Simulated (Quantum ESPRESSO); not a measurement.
# How the atoms sit in WSi₂

WSi₂, hexagonal, space group P6₂22 (No. 180), with a = 4.587 Å and c = 6.613 Å. The picture shows the structure after relaxing cell and atoms with vdW-DF in Quantum ESPRESSO.

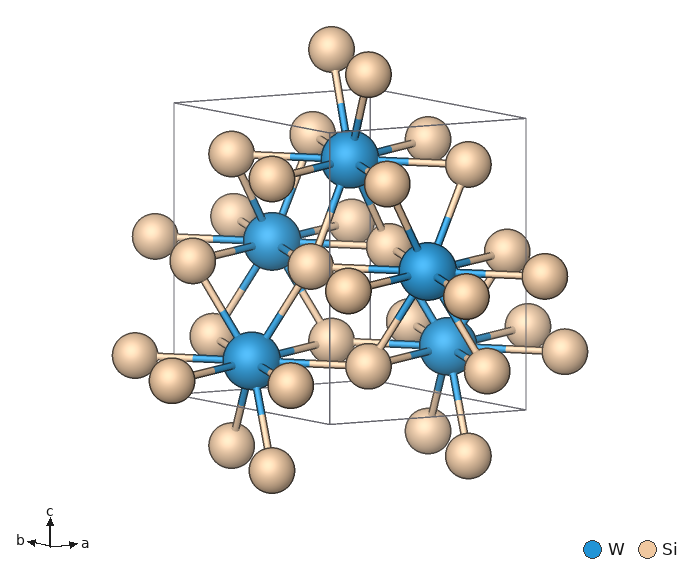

Thin lines mark the conventional cell. Atoms beyond the cell are drawn where they complete the neighbours of those inside.

Each W has ten Si neighbours, 2.58–2.67 Å away. Each Si is bound to five W. Taken together, the bonds run through the whole crystal in three dimensions.

With 3 formula units in a cell of 120.5 Å³ the density is 9.92 g/cm³. The structure is taken as given: this run doesn't tell whether it is the form that the compound takes at room conditions.

Measured cost: 6.8 min on 4 MPI ranks of Arm Neoverse N1, shared host (Quantum ESPRESSO's pw.x, cell relaxation, vdW-DF-cx, Si2W, 9 atoms, k-mesh 6×6×4, cutoff 612.3 eV).

[This study's Quantum ESPRESSO runs used version 7.5.]
